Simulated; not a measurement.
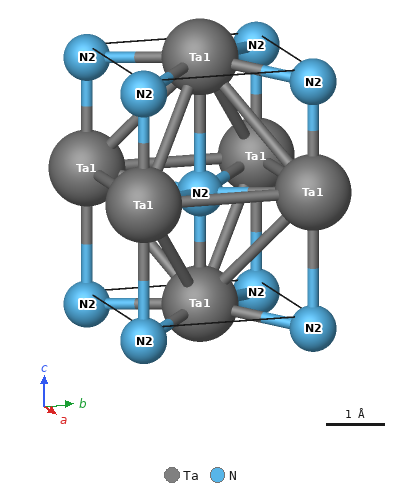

Fig. 1: The structure as given in the input (ball-and-stick view of the cell 2 times as large as that of the calculation, set on its symmetry axes, seen slightly off an axis; atoms are numbered from 1 in the order of the input). Near neighbours in the crystal (not all of them lie inside the picture): Ta has 6 N at 1.95 to 2.40 Å and 12 Ta at 3.08 Å; N has 6 Ta at 1.95 to 2.40 Å.

## Two runs on TaN

System: TaN (I4mm, 2 atoms in the cell).
Method of run 1: DFT PBE, scalar-relativistic, plane waves, PAW, no spin polarisation.

The structure derives from an entry of the Crystallography Open Database. Text and figures count atoms from 1; the logs count them from 0 in places.

### Input, run 1
```yaml
crystal:
  lattice:
    - [0.0, 2.179, 2.179]
    - [2.179, 0.0, 2.179]
    - [2.179, 2.179, 0.0]
  atoms:
    - { symbol: Ta, position: [0.5, 0.5, 0.5] }
    - { symbol: "N", position: [-0.0516291877, 0.0516291877, -0.0516291877] }
basis:
  ecutwfc: 420
kpoints:
  mp_grid: { grid: [18, 18, 18] }
hamiltonian:
  xc: pbe
scf:
  occupations: { method: gaussian, width: 0.02 }
output:
  forces: true
  stress: true
  eigenvalues: true
```

Launched with:
```bash
dft run input.yaml --threads 1 --pin off --max-ram 2560MiB --backend cpu --events-out ev --progress --plain --runs-dir out
```

Hardware: 1 thread of Intel Xeon @ 2.50GHz (Skylake/Cascade Lake), 189 GiB of memory available, shared host.

### Output, shortened to warnings, some set-up lines, iterations and results (run 1)
```
Basis set: ecut = 420 eV, 411 PW (Γ), exchange–correlation on 48×48×48 points (8 copies of the dense FFT grid, shifted against one another)
Symmetry: 8 space group operations
k-points: 480 of 5832 (time reversal used)
Initial density: superposition of atomic densities (neutral atoms: chi_scale 0, normalization atom), corrected by the library's trained network
[...]
SCF iter   1: F=—  HF=-10317.608761 eV  |F-HF|=—  |Δ(HF+E_count)|=         —  Δρ=6.42e-3  dr2=7.30e-3  ethr=1.77e-3  ⟨swp⟩=6.1  Hψ=32635  notcnv=0
SCF iter   2: F=—  HF=-10317.608452 eV  |F-HF|=—  |Δ(HF+E_count)|=   3.09e-4  Δρ=3.74e-3  dr2=2.78e-3  ethr=4.06e-5  ⟨swp⟩=2.2  Hψ=12526  notcnv=0  defer=51
SCF iter   3: F=—  HF=-10317.608045 eV  |F-HF|=—  |Δ(HF+E_count)|=   4.07e-4  Δρ=5.56e-4  dr2=3.67e-5  ethr=1.54e-5  ⟨swp⟩=2.0  Hψ=10031  notcnv=0  defer=51
SCF iter   4: F=—  HF=-10317.608026 eV  |F-HF|=—  |Δ(HF+E_count)|=   1.88e-5  Δρ=1.30e-4  dr2=1.61e-6  ethr=2.04e-7  ⟨swp⟩=2.0  Hψ=10149  notcnv=0  defer=51
SCF iter   5: F=-10317.608026 eV  HF=-10317.608026 eV  |F-HF|=5.31e-8  |Δ(HF+E_count)|=   1.78e-7  Δρ=2.09e-5  dr2=7.09e-8  ethr=8.96e-9  ⟨swp⟩=2.6  Hψ=10491  notcnv=0  …
SCF iter   6: F=-10317.608026 eV  HF=-10317.608026 eV  |F-HF|=3.59e-9  |Δ(HF+E_count)|=   2.39e-8  Δρ=7.09e-6  dr2=5.50e-9  ethr=3.94e-10  ⟨swp⟩=3.0  Hψ=23597  notcnv=0
SCF 1 converged in 6 iterations: F = -10317.608026 eV  dr2 = 5.50e-9
SCF converged after 6 iterations
Free energy (F): -10317.608026 eV
Harris-Foulkes:  -10317.608026 eV  (|F-HF|=3.59e-9)
Internal energy: -10317.607842 eV  (E = F + TS)
E sigma→0 (E₀):  -10317.607934 eV
Entropy (-TS):   -0.000184 eV (-0.092 meV/atom)
Fermi energy:    22.233870 eV
--- Per-component energies (eV) ---
  E_band       = -33.649646
  E_kinetic    = 504.963510
  E_local      = -575.728381  (includes V_loc(G=0)·N_el)
  E_nonlocal   = 61.168326
  E_hartree    = 196.774884
  E_xc         = -281.143921
  E_vxc        = -283.986425  (∫ρ·V_xc dr)
  E_paw        = -8525.081717  (= ΣΔE_a)
  E_vpaw       = -133.615240  (= ΣTr[D̂ρ^β])
  E_aug_tail   = 0.000226  (compensation charges beyond the density's cutoff)
  E_ewald      = -1698.560769
  E_smearing   = -0.000184  (= −TS)
  E_closure    = 0.000000  (closes the sum)
  Σ components = -10317.608026   (vs F -10317.608026, Δ=0.00e0)
--- Forces (eV/Å), atoms counted from 1 ---
  atom   1  Ta     0.00000000    -2.78941522     0.00000000
  atom   2  N      0.00000000     2.78942898     0.00000000
  max |Σ_I F_I| component: 1.38e-5 eV/Å
--- Stress (GPa, compression-positive) ---
       14.449015       0.000000       0.000000
        0.000000      43.147533      -0.000000
        0.000000       0.000000      14.449015
  P = ⅓ Tr σ = 24.0152 GPa (240.152 kbar)
```

Run 2 used a changed input.

### The two runs side by side

| quantity | run 1 | run 2 |
| --- | --- | --- |
| outcome | converged | converged |
| free energy per atom (eV) | −5158.8040 | −5158.6671 |
| gap on the mesh (eV) | 0.00 | 0.00 |
| pressure (GPa) | 24.02 | 32.60 |
| largest force (eV/Å) | 2.789 | 3.794 |
| SCF iterations | 6 | 6 |
| irreducible k-points | 480 | 865 |
| plane waves at Γ | 411 | 411 |
| wall time (shared host) | 29 s | 72 s |

Which change of the input explains these differences?

The change (lines with − go, lines with + come):
```diff
-    - { symbol: "N", position: [-0.0516291877, 0.0516291877, -0.0516291877] }
+    - { symbol: "N", position: [-0.1032583754, 0.0, 0.0] }
```

With the same functional and potentials, run 2 lies 136.9 meV per atom higher. The pressure goes from 24.02 to 32.60 GPa. The largest force goes from 2.789 to 3.794 eV/Å. The number of SCF iterations is the same. The irreducible k-points go from 480 to 865. On the same kind of shared host run 2 took about 2.5 times as long.

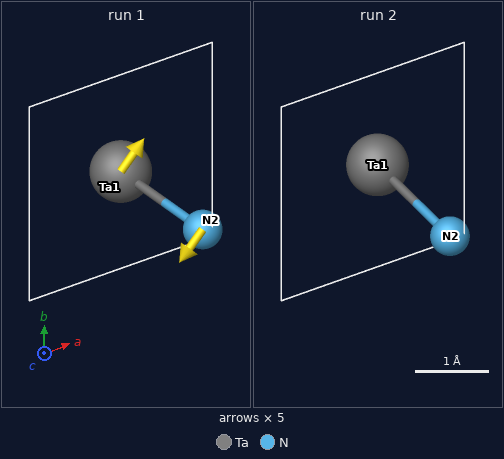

Fig. 2: The two input geometries at one scale (ball-and-stick view of the cell of the calculation, along the c axis). The yellow arrows on the first give the shifts of the atoms relative to the cell, magnified 5 times. The largest moves, 0.11 Å, are those of Ta1 and N2. Largest moves by element: Ta 0.11 Å, N 0.11 Å. The cell doesn't change. Among the contacts that change: Ta1–N2 2.191 → 2.415 Å.

### Output, shortened to warnings, some set-up lines, iterations and results (run 2)
```
Basis set: ecut = 420 eV, 411 PW (Γ), exchange–correlation on 48×48×48 points (8 copies of the dense FFT grid, shifted against one another)
Symmetry: 4 space group operations
k-points: 865 of 5832 (time reversal used)
Initial density: superposition of atomic densities (neutral atoms: chi_scale 0, normalization atom), corrected by the library's trained network
[...]
SCF iter   1: F=—  HF=-10317.336873 eV  |F-HF|=—  |Δ(HF+E_count)|=         —  Δρ=9.39e-3  dr2=1.55e-2  ethr=1.77e-3  ⟨swp⟩=6.1  Hψ=58661  notcnv=0
SCF iter   2: F=—  HF=-10317.335301 eV  |F-HF|=—  |Δ(HF+E_count)|=   1.57e-3  Δρ=5.42e-3  dr2=5.75e-3  ethr=8.63e-5  ⟨swp⟩=1.9  Hψ=19800  notcnv=0  defer=90
SCF iter   3: F=—  HF=-10317.334210 eV  |F-HF|=—  |Δ(HF+E_count)|=   1.09e-3  Δρ=5.58e-4  dr2=3.87e-5  ethr=3.19e-5  ⟨swp⟩=2.1  Hψ=18143  notcnv=0  defer=107
SCF iter   4: F=—  HF=-10317.334196 eV  |F-HF|=—  |Δ(HF+E_count)|=   1.47e-5  Δρ=1.12e-4  dr2=2.23e-6  ethr=2.15e-7  ⟨swp⟩=2.0  Hψ=18523  notcnv=0  defer=107
SCF iter   5: F=-10317.334195 eV  HF=-10317.334195 eV  |F-HF|=1.33e-8  |Δ(HF+E_count)|=   6.09e-7  Δρ=1.66e-5  dr2=2.89e-8  ethr=1.24e-8  ⟨swp⟩=2.5  Hψ=17272  notcnv=0  …
SCF iter   6: F=-10317.334195 eV  HF=-10317.334195 eV  |F-HF|=3.84e-10  |Δ(HF+E_count)|=   4.91e-9  Δρ=4.85e-6  dr2=1.93e-9  ethr=1.61e-10  ⟨swp⟩=2.7  Hψ=42123  notcnv=0
SCF 1 converged in 6 iterations: F = -10317.334195 eV  dr2 = 1.93e-9
SCF converged after 6 iterations
Free energy (F): -10317.334195 eV
Harris-Foulkes:  -10317.334195 eV  (|F-HF|=3.84e-10)
Internal energy: -10317.334056 eV  (E = F + TS)
E sigma→0 (E₀):  -10317.334126 eV
Entropy (-TS):   -0.000139 eV (-0.069 meV/atom)
Fermi energy:    22.122786 eV
--- Per-component energies (eV) ---
  E_band       = -33.695786
  E_kinetic    = 506.245703
  E_local      = -585.531634  (includes V_loc(G=0)·N_el)
  E_nonlocal   = 61.776740
  E_hartree    = 201.039734
  E_xc         = -281.377764
  E_vxc        = -284.283365  (∫ρ·V_xc dr)
  E_paw        = -8525.390300  (= ΣΔE_a)
  E_vpaw       = -133.982323  (= ΣTr[D̂ρ^β])
  E_aug_tail   = 0.000237  (compensation charges beyond the density's cutoff)
  E_ewald      = -1694.096773
  E_smearing   = -0.000139  (= −TS)
  E_closure    = -0.000000  (closes the sum)
  Σ components = -10317.334195   (vs F -10317.334195, Δ=0.00e0)
--- Forces (eV/Å), atoms counted from 1 ---
  atom   1  Ta     0.00000000    -2.68250913    -2.68250913
  atom   2  N      0.00000000     2.68252063     2.68252063
  max |Σ_I F_I| component: 1.15e-5 eV/Å
--- Stress (GPa, compression-positive) ---
       14.061594       0.000000      -0.000000
        0.000000      41.865652      -8.573086
       -0.000000      -8.573086      41.865652
  P = ⅓ Tr σ = 32.5976 GPa (325.976 kbar)
```

For both runs: Spin–orbit coupling is left out, which matters for Ta.
